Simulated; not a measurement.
# In2O3: Ti on a In site, part 3 of 4

Aim: put Ti on a In site into a supercell of In2O3 (R-3c host), relax it, and see where its spin, its levels and any extra charge sit.

DFT PBE, scalar-relativistic, plane waves, PAW. The steps go on from the part before.

### 4 The neutral defect

Contents of input.yaml:

```yaml
crystal:
  lattice:
    - [-5.487, -3.167921, 4.836667]
    - [5.487, -3.167921, 4.836667]
    - [0.0, 6.335842, 4.836667]
  atoms:
    - { symbol: Ti, position: [0.3561857162, 0.3557750762, 0.3557473186], spin: 0.2 }
    - { symbol: In, position: [0.8585314715, 0.8572558661, 0.3589574952] }
    - { symbol: In, position: [0.8576148531, 0.3588428167, 0.8582601005] }
    - { symbol: In, position: [0.3591620348, 0.8582381642, 0.8572889553] }
    - { symbol: In, position: [0.1398406221, 0.1395464148, 0.1396544816] }
    - { symbol: In, position: [0.6403222958, 0.6399399963, 0.1450997511] }
    - { symbol: In, position: [0.6402721836, 0.1450378612, 0.6400322968] }
    - { symbol: In, position: [0.1454077563, 0.6399671989, 0.6399244366] }
    - { symbol: In, position: [0.6417115182, 0.6413853771, 0.6414361081] }
    - { symbol: In, position: [0.1419370332, 0.141262166, 0.6403136641] }
    - { symbol: In, position: [0.1415101558, 0.6402540188, 0.1416508505] }
    - { symbol: In, position: [0.6406150849, 0.1415383317, 0.1412953816] }
    - { symbol: In, position: [0.8577072036, 0.8573470961, 0.8573569716] }
    - { symbol: In, position: [0.3610633563, 0.3558314053, 0.8637614218] }
    - { symbol: In, position: [0.3561227345, 0.8637117571, 0.3607721931] }
    - { symbol: In, position: [0.8639944291, 0.3607348744, 0.3559165609] }
    - { symbol: O, position: [0.6018286114, 0.3976536379, 0.7517193461] }
    - { symbol: O, position: [0.1033865806, 0.8974800051, 0.7498343693] }
    - { symbol: O, position: [0.1130059447, 0.3944872711, 0.2525528314] }
    - { symbol: O, position: [0.5994483318, 0.8964888628, 0.2513704128] }
    - { symbol: O, position: [0.7519493617, 0.6014998457, 0.3976887585] }
    - { symbol: O, position: [0.2528931348, 0.1127341179, 0.3945780261] }
    - { symbol: O, position: [0.2516425419, 0.599147245, 0.8965409121] }
    - { symbol: O, position: [0.7501011952, 0.1030111471, 0.8975302168] }
    - { symbol: O, position: [0.3979672119, 0.7516055296, 0.6014997313] }
    - { symbol: O, position: [0.8968352535, 0.2513376797, 0.5992287312] }
    - { symbol: O, position: [0.8977678222, 0.7497846573, 0.1030656833] }
    - { symbol: O, position: [0.3948464747, 0.2525833522, 0.1127890172] }
    - { symbol: O, position: [0.3988106044, 0.5734622007, 0.2638857036], spin: 0.2 }
    - { symbol: O, position: [0.8939671326, 0.1049834282, 0.2536553521] }
    - { symbol: O, position: [0.9004813898, 0.6014866543, 0.7467253901] }
    - { symbol: O, position: [0.3964349834, 0.1052929903, 0.7514730591] }
    - { symbol: O, position: [0.2643041426, 0.39851767, 0.5734677569], spin: 0.2 }
    - { symbol: O, position: [0.746967587, 0.9000840206, 0.6015731184] }
    - { symbol: O, position: [0.7517439282, 0.3960959023, 0.1053232116] }
    - { symbol: O, position: [0.2539397156, 0.8936989073, 0.1050318233] }
    - { symbol: O, position: [0.573871839, 0.2639553884, 0.3985312574], spin: 0.2 }
    - { symbol: O, position: [0.1056193395, 0.7514174353, 0.3961169162] }
    - { symbol: O, position: [0.1053483181, 0.253584205, 0.8937454043] }
    - { symbol: O, position: [0.6017550362, 0.7465995016, 0.9001603584] }
magnetization:
  spin_polarized: true
basis:
  ecutwfc: 420
  fft_grid_basis: typed
kpoints:
  mp_grid: { grid: [3, 3, 3] }
hamiltonian:
  xc: pbe
  pseudopotentials: { kind: paw }
scf:
  occupations: { method: gaussian, width: 0.05 }
output:
  forces: true
  stress: false
  eigenvalues: true
  bader: true
  write_density: true
  volumetric_format: npy
  populations: true
```

Launch:

```console
> dft run input.yaml --threads 4 --pin off --max-ram 10240MiB --backend cpu --events-out ev --progress --plain --runs-dir out
```

The log of the run:

```text
Warning: RAYON_NUM_THREADS=4 ignored (pool sized by the plan → 4); use --threads N
Engine: dft, x86_64-unknown-linux-gnu
Pseudopotentials: kind: paw
Pseudopotential: Ti, paw, valence charge 12, recommended cutoff 420 eV (normal), Ti.paw
Pseudopotential: In, paw, valence charge 13, recommended cutoff 420 eV (normal), In.paw
Pseudopotential: O, paw, valence charge 6, recommended cutoff 420 eV (normal), O.paw
Functional definition: PBE
  parameter kappa = 0.804
  parameter beta = 0.06672455060314922
  exchange = pbe_x(kappa = kappa, mu = beta*pi^2/3)
  correlation = pbe_c(beta = beta)
Crystal: 40 atoms, lattice volume = 504.437 Å³
Basis set: ecut = 420 eV, 9899 PW (Γ), exchange–correlation on 108×108×108 points (8 copies of the dense FFT grid, shifted against one another)
Bands: 216, of which v1, the nominal top of the filled ones, is band 176 counted from 1 (175 counted from 0)
Symmetry: 1 space group operations
Space group: P1 (ITA 1), of the structure as read, at distance tolerance 8.0e-5 Å
Magnetic group: BNS 1.1 (UNI 1), of the structure as read, at distance tolerance 8.0e-5 Å
k-points: 14 of 27 (time reversal used)
Non-local potential: Ti, projectors of the file, l = 0: 3, l = 1: 2, l = 2: 3, l = 3: 1
Non-local potential: In, projectors of the file, l = 0: 2, l = 1: 2, l = 2: 2, l = 3: 2
Non-local potential: O, projectors of the file, l = 0: 2, l = 1: 2, l = 2: 1
PAW form: soft (Blöchl's): semilocal exchange-correlation on the pseudo side does not see the compensation charge
PAW one-centre angular grid: Ti, 590 points (default); XC on 64 Gauss nodes
PAW one-centre angular grid: In, 590 points (default); XC on 64 Gauss nodes
PAW one-centre angular grid: O, 110 points (default); XC on 64 Gauss nodes
Initial density: superposition of atomic densities (chi_scale 0.1, normalization cell, long waves kept (reshape's long-wave potential 0.08 eV rms))
Starting moments: Σ|m| = 0.8 μB on 4 of 40 sites
Initial wavefunctions: pseudopotential atomic-orbital guess
Functional: x = pbe(κ = 0.804, μ = 0.2195149727645171), c = pbe(β = 0.06672455060314922)
SCF iter   1: F=—  HF=-100091.570428 eV  |F-HF|=—  |Δ(HF+E_count)|=         —  Δρ=3.69e-2 (↑3.69e-2 ↓3.56e-2)  dr2=1.97e1  dr2_m=1.08e-1  M=0.013 μB ∫|m|=0.077 μB  β_m=0.30  ethr=3.10e-3  ⟨swp⟩=5.2  Hψ=23918  notcnv=0  defer=522
Mixer restart at iter 1: flushing history
preconditioner: auto → Resta (q_TF=auto, 2.568 Å⁻¹)  ε∞=4.5  [insulator: Δε(μ)=0.104 eV  Ē_g=16.253 eV  σ=0.050 eV  W_gap=0.83  n_scr=152 (ndim 8)  ℏωp=30.6 eV  f_vac=0.000  D(μ)=3.11/eV (n_scr^D=6)  ε∞_Penn≈4.5]
spin=Collinear: Resta preconditioning applied to the charge; magnetization (m = ρ↑ − ρ↓) channel mixes plain (no charge-response kernel on spin).
SCF iter   2: F=—  HF=-100089.128993 eV  |F-HF|=—  |Δ(HF+E_count)|=    2.44e0  Δρ=2.41e-2 (↑2.40e-2 ↓2.41e-2)  dr2=8.13e0  dr2_m=5.65e-2  M=0.010 μB ∫|m|=0.057 μB  β_m=0.55  ethr=3.10e-3  ⟨swp⟩=2.0  Hψ=7116  notcnv=0  defer=984
SCF iter   3: F=—  HF=-100090.513223 eV  |F-HF|=—  |Δ(HF+E_count)|=    1.38e0  Δρ=5.86e-3 (↑5.59e-3 ↓5.86e-3)  dr2=6.93e-1  dr2_m=2.88e-3  M=0.002 μB ∫|m|=0.019 μB  β_m=0.64  ethr=2.32e-3  ⟨swp⟩=2.0  Hψ=10328  notcnv=0  defer=984
SCF iter   4: F=—  HF=-100090.775214 eV  |F-HF|=—  |Δ(HF+E_count)|=   2.62e-1  Δρ=2.65e-3 (↑2.65e-3 ↓2.60e-3)  dr2=1.15e-1  dr2_m=3.60e-5  M=0.000 μB ∫|m|=0.006 μB  β_m=0.71  ethr=1.98e-4  ⟨swp⟩=2.0  Hψ=11084  notcnv=0  defer=984
SCF iter   5: F=—  HF=-100090.785100 eV  |F-HF|=—  |Δ(HF+E_count)|=   9.89e-3  Δρ=1.15e-3 (↑1.15e-3 ↓1.14e-3)  dr2=2.74e-2  dr2_m=1.89e-6  M=-0.000 μB ∫|m|=0.002 μB  β_m=0.75  ethr=3.28e-5  ⟨swp⟩=2.0  Hψ=9074  notcnv=0  defer=984
SCF iter   6: F=—  HF=-100090.791413 eV  |F-HF|=—  |Δ(HF+E_count)|=   6.31e-3  Δρ=6.38e-4 (↑6.36e-4 ↓6.38e-4)  dr2=7.25e-3  dr2_m=5.54e-7  M=-0.000 μB ∫|m|=0.000 μB  β_m=0.67  ethr=7.81e-6  ⟨swp⟩=2.0  Hψ=10878  notcnv=0  defer=984
SCF iter   7: F=—  HF=-100090.792241 eV  |F-HF|=—  |Δ(HF+E_count)|=   8.28e-4  Δρ=2.01e-4 (↑1.99e-4 ↓2.01e-4)  dr2=8.89e-4  dr2_m=2.13e-7  M=-0.000 μB ∫|m|=0.000 μB  β_m=0.82  ethr=2.07e-6  ⟨swp⟩=2.0  Hψ=8067  notcnv=0  defer=984
SCF iter   8: F=—  HF=-100090.793069 eV  |F-HF|=—  |Δ(HF+E_count)|=   8.28e-4  Δρ=8.28e-5 (↑8.26e-5 ↓8.28e-5)  dr2=1.25e-4  dr2_m=1.44e-9  M=-0.000 μB ∫|m|=0.000 μB  β_m=0.83  ethr=2.53e-7  ⟨swp⟩=2.0  Hψ=10968  notcnv=0  defer=984
SCF iter   9: F=—  HF=-100090.793127 eV  |F-HF|=—  |Δ(HF+E_count)|=   5.81e-5  Δρ=4.88e-5 (↑4.88e-5 ↓4.84e-5)  dr2=4.33e-5  dr2_m=1.46e-9  M=-0.000 μB ∫|m|=0.000 μB  β_m=0.76  ethr=3.57e-8  ⟨swp⟩=2.0  Hψ=11067  notcnv=0  defer=984
SCF iter  10: F=—  HF=-100090.793134 eV  |F-HF|=—  |Δ(HF+E_count)|=   6.93e-6  Δρ=2.51e-5 (↑2.50e-5 ↓2.51e-5)  dr2=1.16e-5  dr2_m=1.93e-9  M=-0.000 μB ∫|m|=0.000 μB  β_m=0.70  ethr=1.23e-8  ⟨swp⟩=2.0  Hψ=10674  notcnv=0  defer=984
SCF iter  11: F=—  HF=-100090.793134 eV  |F-HF|=—  |Δ(HF+E_count)|=   1.60e-8  Δρ=8.48e-6 (↑8.48e-6 ↓8.32e-6)  dr2=1.47e-6  dr2_m=3.38e-10  M=-0.000 μB ∫|m|=0.000 μB  β_m=0.80  ethr=3.31e-9  ⟨swp⟩=2.0  Hψ=7667  notcnv=0  defer=984
SCF iter  12: F=—  HF=-100090.793135 eV  |F-HF|=—  |Δ(HF+E_count)|=   6.03e-7  Δρ=5.13e-6 (↑5.10e-6 ↓5.13e-6)  dr2=4.87e-7  dr2_m=3.23e-11  M=-0.000 μB ∫|m|=0.000 μB  β_m=0.68  ethr=4.18e-10  ⟨swp⟩=2.0  Hψ=10940  notcnv=0  defer=984
SCF iter  13: F=—  HF=-100090.793135 eV  |F-HF|=—  |Δ(HF+E_count)|=   1.79e-8  Δρ=1.53e-6 (↑1.51e-6 ↓1.53e-6)  dr2=4.54e-8  dr2_m=1.22e-12  M=-0.000 μB ∫|m|=0.000 μB  β_m=0.70  ethr=1.39e-10  ⟨swp⟩=2.0  Hψ=8118  notcnv=0  defer=984
SCF iter  14: F=-100090.793135 eV  HF=-100090.793135 eV  |F-HF|=6.98e-10  |Δ(HF+E_count)|=   2.52e-8  Δρ=6.02e-7 (↑6.02e-7 ↓5.99e-7)  dr2=7.29e-9  dr2_m=1.62e-13  M=0.000 μB ∫|m|=0.000 μB  ethr=1.29e-11  ⟨swp⟩=8.8  Hψ=30007  notcnv=0
SCF 1 converged in 14 iterations: F = -100090.793135 eV  dr2 = 7.29e-9
WARN: the starting moments were not kept: the SCF closed with an absolute magnetisation of 4.5e-7 μB, where they sum to 0.8 μB in size (4 sites). That is at most 0.1 of that sum. Measured as dr2_m measures the in/out step, that magnetisation stands 9.7e-15 eV from none, at or under the dr2_threshold of 1.0e-7 eV: it is no larger than a step whose dr2_m would equal this threshold. The system may hold no moment; this SCF shows only that its start led to no more than that. To try another start: raise the starting moments (crystal.atoms[].spin, magnetization.per_species, magnetization.initial_magnetization, or on a non-collinear deck that types none of these the spinor_matrix: blocks that start its atoms; where the total moment is fixed, keep their sum and leave initial_magnetization as it is; typed ones take the place of any that the run laid by itself, positive ones on a crystal's lanthanoids without a Hubbard term where scf.initial_density.shell_occupations: [] is typed) or, if the notice of its spin-set hold's release reads "site moments contracting" or "site moments show no strong build", lengthen the hold (scf.mixing.spin_hold: { on: { confirm: 4 } }). Each may lead to a state that holds a moment. A second SCF, from the converged charge density, with the starting moments and any scf.initial_density.shell_occupations laid on it anew, would have followed, and was not run: the deck does not ask for one (magnetization.retry_lost_moments is false, the default). To let it run, set magnetization.retry_lost_moments: true and run the deck again, where that key's refused combinations let it; where memory then withholds it, that run's warning says so.
SCF converged after 14 iterations
Magnetization: 0.0000 μB (175.5000 up, 175.5000 down)
Absolute magnetization: 0.0000 μB (∫|ρ↑−ρ↓|, with the PAW one-centre terms)
Spin contamination: 0.0000 ħ² per cell (⟨S²⟩ above its minimum at these occupations)
Per-site moments (μB) at R_I (Å): [(6.542009739678162e-8, 0.7788720136636809), (-1.540893261212911e-10, 0.8755013044585588), (-2.2030542316358429e-10, 0.8755733281639696), (-1.9471051170804472e-10, 0.875550336051552), (-6.350178712514162e-10, 0.8834333423334991), (-8.504947648622103e-10, 0.8741738464365949), (-8.515191158530713e-10, 0.8741966012601343), (-8.191202782425388e-10, 0.8742466740307553), (-1.136304489263228e-10, 0.8755220949655866), (-8.973495845972448e-10, 0.8740204949376801), (-9.148304098507907e-10, 0.8739334385371499), (-8.672472873356305e-10, 0.8739163680916803), (5.702761825973565e-11, 0.8782629135332064), (-1.047166609480816e-9, 0.8694625359520671), (-9.734285775167402e-10, 0.8694679245124265), (-9.90938825865487e-10, 0.869454100328631), (8.879022099999201e-9, 0.8700070362313075), (4.854798955732184e-9, 0.8740204949376801), (3.816265866823375e-9, 0.876521094752515), (5.995983353383122e-9, 0.8694679245124265), (7.218498717812895e-9, 0.869979632145832), (2.743823482525711e-9, 0.876503387183086), (7.720304852194665e-9, 0.8694625359520671), (3.6274679430844353e-9, 0.8739163680916803), (9.159573868074308e-9, 0.8699869134446087), (7.573888496823836e-9, 0.869454100328631), (6.569214421757472e-9, 0.8739334385371499), (4.112151786412076e-9, 0.8766980441136576), (-9.43010381444687e-9, 0.7788720136636809), (6.834525251544877e-9, 0.8792809693847952), (-4.341401127127922e-10, 0.8742466740307553), (6.5614055440262185e-9, 0.8771323187171389), (-8.887118924947202e-9, 0.7790736344637046), (-9.076576512574408e-10, 0.8741966012601343), (6.6573641384018665e-9, 0.877148152154999), (6.380047425609459e-9, 0.8792513564988101), (-1.1080759901583404e-8, 0.7789322892688815), (3.927938085371182e-9, 0.8770808369364382), (6.712079522773521e-9, 0.8792764388862305), (-2.1763699751970323e-9, 0.8741738464365949)]
Free energy (F): -100090.793135 eV
Harris-Foulkes:  -100090.793135 eV  (|F-HF|=6.98e-10)
Internal energy: -100090.789638 eV  (E = F + TS)
E sigma→0 (E₀):  -100090.791386 eV
Entropy (-TS):   -0.003497 eV (-0.087 meV/atom)
Fermi energy:    11.850588 eV
--- Per-component energies (eV) ---
  E_band       = -65.360603
  E_kinetic    = 8165.961158
  E_local      = -23394.808360  (includes V_loc(G=0)·N_el)
  E_nonlocal   = 6726.327037
  E_hartree    = 8998.125578
  E_xc         = -5081.664296
  E_vxc        = -3856.600717  (∫ρ·V_xc dr)
  E_paw        = -67248.668958  (= ΣΔE_a)
  E_vpaw       = -5702.553378  (= ΣTr[D̂ρ^β])
  E_aug_tail   = 0.058122  (compensation charges beyond the density's cutoff)
  E_ewald      = -28256.119919
  E_smearing   = -0.003497  (= −TS)
  E_closure    = -0.000000  (closes the sum)
  Σ components = -100090.793135   (vs F -100090.793135, Δ=0.00e0)
--- Forces (eV/Å), atoms counted from 1 ---
  atom   1  Ti     0.00442488     0.00382968     0.00346777
  atom   2  In    -0.00473074     0.00258123    -0.00406884
  atom   3  In     0.00986105     0.00344812     0.00091521
  atom   4  In    -0.00701021    -0.00413988    -0.00152237
  atom   5  In    -0.00114774    -0.00451383    -0.00097869
  atom   6  In     0.00944208     0.00824757    -0.00387038
  atom   7  In     0.00766139    -0.01183443     0.00086260
  atom   8  In    -0.01480895     0.00832873     0.00079587
  atom   9  In    -0.00090221     0.00420773    -0.00260802
  atom  10  In     0.00448035    -0.00935583     0.00157688
  atom  11  In    -0.01229566    -0.00535289    -0.00119515
  atom  12  In     0.01026218     0.00528431    -0.00047665
  atom  13  In     0.00031736     0.00558991    -0.00615349
  atom  14  In    -0.00406872    -0.00987768     0.00328055
  atom  15  In    -0.00759065     0.00701020     0.00248950
  atom  16  In     0.00961170    -0.00396208     0.00017501
  atom  17  O      0.00358517    -0.00049164     0.00060792
  atom  18  O     -0.00034112     0.00124824     0.00129891
  atom  19  O      0.01127239     0.00525670    -0.00627413
  atom  20  O     -0.00426175     0.00027163    -0.00333495
  atom  21  O     -0.00305060     0.00503975     0.00415437
  atom  22  O     -0.00886668     0.00708968    -0.00952436
  atom  23  O      0.00381357    -0.00149036    -0.00498132
  atom  24  O     -0.00355867    -0.00466704     0.00235753
  atom  25  O     -0.00118870    -0.00545428     0.00420848
  atom  26  O     -0.00035573     0.00282436    -0.00649890
  atom  27  O      0.00483933    -0.00050677     0.00503023
  atom  28  O     -0.00610325    -0.00985125    -0.00894479
  atom  29  O      0.00886065    -0.01684309     0.00662194
  atom  30  O     -0.00464146    -0.00026129    -0.00302102
  atom  31  O     -0.00156946    -0.00015803     0.00148767
  atom  32  O     -0.00121188     0.00507678     0.00612424
  atom  33  O      0.01080077     0.01733389     0.00283598
  atom  34  O      0.00089224    -0.00517664     0.00362301
  atom  35  O     -0.00669725    -0.00322945     0.00605019
  atom  36  O      0.00513439     0.00079471    -0.00520414
  atom  37  O     -0.02124111     0.00372540     0.00500272
  atom  38  O      0.00858179    -0.00164007     0.00497508
  atom  39  O     -0.00034480     0.00400063    -0.00558674
  atom  40  O      0.00214605    -0.00238267     0.00630381
  max |Σ_I F_I| component: 1.51e-6 eV/Å
--- Band table (eV; the first three rows and the last of 28) ---
  k-point 0 ↑: bands = ["-47.1732", "-23.4606", "-23.4602", "-23.4194", "-8.6868", "-8.2688", "-8.2682", "-8.2441", "-8.0127", "-7.9698", "-7.9693", "-7.8546", "-7.8332", "-7.8327", "-7.7625", "-7.7614", "-7.7131", "-7.7119", "-7.7114", "-7.6194", "-7.6177", "-7.6168", "-7.5557", "-7.5536", "-7.5523", "-7.4063", "-7.3766", "-7.3755", "-3.4204", "-3.4202", "-3.3988", "-3.3616", "-3.3614", "-3.3407", "-3.3251", "-3.3250", "-3.3125", "-3.3123", "-3.3039", "-3.2964", "-3.2752", "-3.2748", "-3.2565", "-3.2481", "-3.2480", "-3.2447", "-3.2356", "-3.2355", "-3.2227", "-3.1936", "-3.1934", "-3.1845", "-3.1798", "-3.1797", "-3.1638", "-3.1555", "-3.1552", "-3.1183", "-3.1070", "-3.1066", "-3.0912", "-3.0910", "-3.0882", "-3.0559", "-3.0377", "-3.0374", "-3.0255", "-3.0253", "-3.0030", "-2.9960", "-2.9917", "-2.9916", "-2.9779", "-2.9775", "-2.9541", "-2.9338", "-2.9334", "-2.9247", "-2.8877", "-2.8875", "-2.8612", "-2.8610", "-2.8608", "-2.8513", "-2.8221", "-2.8218", "-2.8002", "-2.8000", "-2.7731", "-2.7639", "-2.7175", "-2.7175", "-2.7123", "-2.6353", "-2.6351", "-2.4197", "-2.4192", "-2.3475", "-2.0837", "-2.0833", "-1.7983", "-1.7967", "-1.7964", "3.3159", "3.6984", "3.7872", "3.7874", "3.9824", "4.2850", "4.2854", "4.6528", "4.9010", "4.9013", "4.9755", "4.9762", "5.1087", "5.1481", "5.1484", "5.5441", "5.5610", "5.5614", "5.6501", "5.8224", "5.8227", "5.8373", "6.0466", "6.0729", "6.1008", "6.1011", "6.2404", "6.2602", "6.2608", "6.3631", "6.5664", "6.6951", "6.6952", "6.8179", "6.8279", "6.8284", "6.8663", "6.8667", "7.0279", "7.1161", "7.1166", "7.6482", "7.6489", "7.6767", "7.8371", "7.8376", "7.8435", "7.9241", "8.0128", "8.0139", "8.0224", "8.1213", "8.1218", "8.2256", "8.2261", "8.3116", "8.3117", "8.3697", "8.3902", "8.4819", "8.4824", "8.5396", "8.6301", "8.6302", "8.7096", "8.7099", "8.7547", "8.7759", "8.7761", "8.8701", "8.8810", "8.8811", "10.3101", "12.4728", "12.4731", "12.5883", "13.6715", "13.6723", "14.0535", "14.2687", "14.2692", "14.3782", "14.6681", "14.8452", "14.8459", "15.0757", "15.2537", "15.3472", "15.3481", "15.5381", "15.5395", "15.8807", "16.1629", "16.4245", "16.4247", "16.6762", "16.6765", "16.7443", "17.1286", "17.1291", "17.2945", "17.9766", "18.2137", "18.2140", "18.3693", "18.7594", "18.7600", "18.8163", "18.9497", "18.9500", "18.9890", "19.1415", "19.2122"]
[... 3 lines left out ...]
--- Löwdin populations: 40 sites ---
  site symbol       q [e]    m [muB]
     0     Ti     10.5639     0.0000
     1     In     11.8491    -0.0000
     2     In     11.8491    -0.0000
     3     In     11.8490    -0.0000
     4     In     11.8626    -0.0000
     5     In     11.8535    -0.0000
     6     In     11.8536    -0.0000
     7     In     11.8536    -0.0000
     8     In     11.8436    -0.0000
     9     In     11.8620    -0.0000
    10     In     11.8620    -0.0000
    11     In     11.8620    -0.0000
    12     In     11.8504    -0.0000
    13     In     11.8547    -0.0000
    14     In     11.8548    -0.0000
    15     In     11.8548    -0.0000
    16      O      6.7385     0.0000
    17      O      6.7441     0.0000
    18      O      6.7449     0.0000
    19      O      6.7377     0.0000
    20      O      6.7385     0.0000
    21      O      6.7448     0.0000
    22      O      6.7377     0.0000
    23      O      6.7441     0.0000
    24      O      6.7385     0.0000
    25      O      6.7377     0.0000
    26      O      6.7441     0.0000
    27      O      6.7447     0.0000
    28      O      6.6733    -0.0000
    29      O      6.7374     0.0000
    30      O      6.7390    -0.0000
    31      O      6.7400     0.0000
    32      O      6.6735    -0.0000
    33      O      6.7390    -0.0000
    34      O      6.7400     0.0000
    35      O      6.7374     0.0000
    36      O      6.6733    -0.0000
    37      O      6.7400     0.0000
    38      O      6.7374     0.0000
    39      O      6.7390    -0.0000
  spilling = 0.003010 (of n_electrons = 351.000000)
--- Bader charges: 40 sites ---
  site symbol  charge [e]  shift [e]    m [muB]
     0     Ti      2.2301     0.0039     0.0000
     1     In      1.8212     0.0010     0.0000
     2     In      1.8214     0.0010     0.0000
     3     In      1.8214     0.0010     0.0000
     4     In      1.8156     0.0007     0.0000
     5     In      1.8257     0.0008     0.0000
     6     In      1.8255     0.0008     0.0000
     7     In      1.8255     0.0008     0.0000
     8     In      1.8287     0.0010     0.0000
     9     In      1.8178     0.0010     0.0000
    10     In      1.8178     0.0010     0.0000
    11     In      1.8179     0.0010     0.0000
    12     In      1.8202     0.0009     0.0000
    13     In      1.8134     0.0014     0.0000
    14     In      1.8133     0.0014     0.0000
    15     In      1.8133     0.0014     0.0000
    16      O     -1.2286     0.0010     0.0000
    17      O     -1.2378     0.0007     0.0000
    18      O     -1.2442     0.0008     0.0000
    19      O     -1.2293     0.0008     0.0000
    20      O     -1.2287     0.0010     0.0000
    21      O     -1.2443     0.0008     0.0000
    22      O     -1.2292     0.0008     0.0000
    23      O     -1.2378     0.0007     0.0000
    24      O     -1.2287     0.0010     0.0000
    25      O     -1.2293     0.0008     0.0000
    26      O     -1.2378     0.0007     0.0000
    27      O     -1.2442     0.0008     0.0000
    28      O     -1.2068     0.0009     0.0000
    29      O     -1.2323     0.0007     0.0000
    30      O     -1.2317     0.0007     0.0000
    31      O     -1.2320     0.0008     0.0000
    32      O     -1.2070     0.0009     0.0000
    33      O     -1.2317     0.0007     0.0000
    34      O     -1.2320     0.0008     0.0000
    35      O     -1.2323     0.0007     0.0000
    36      O     -1.2069     0.0009     0.0000
    37      O     -1.2320     0.0008     0.0000
    38      O     -1.2323     0.0007     0.0000
    39      O     -1.2317     0.0007     0.0000
  estimated error of the sums over rays = 4.9e-4 e
```

It took 3.4 min on 4 threads of Intel Xeon 6975P-C (Granite Rapids), shared host; peak memory 3.6 GiB.

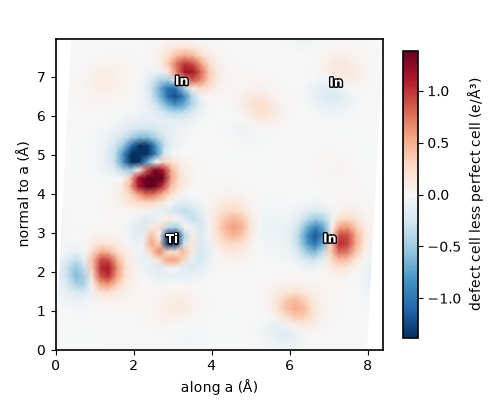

Density of the defect cell less that of the perfect one in a lattice plane of the grid's cell (edges 7.97 and 7.97 Å, at 0.356 of the third edge), which holds Ti and In; moved atoms show as pairs of gain and loss.

(Part 3 of 4 ends here.)
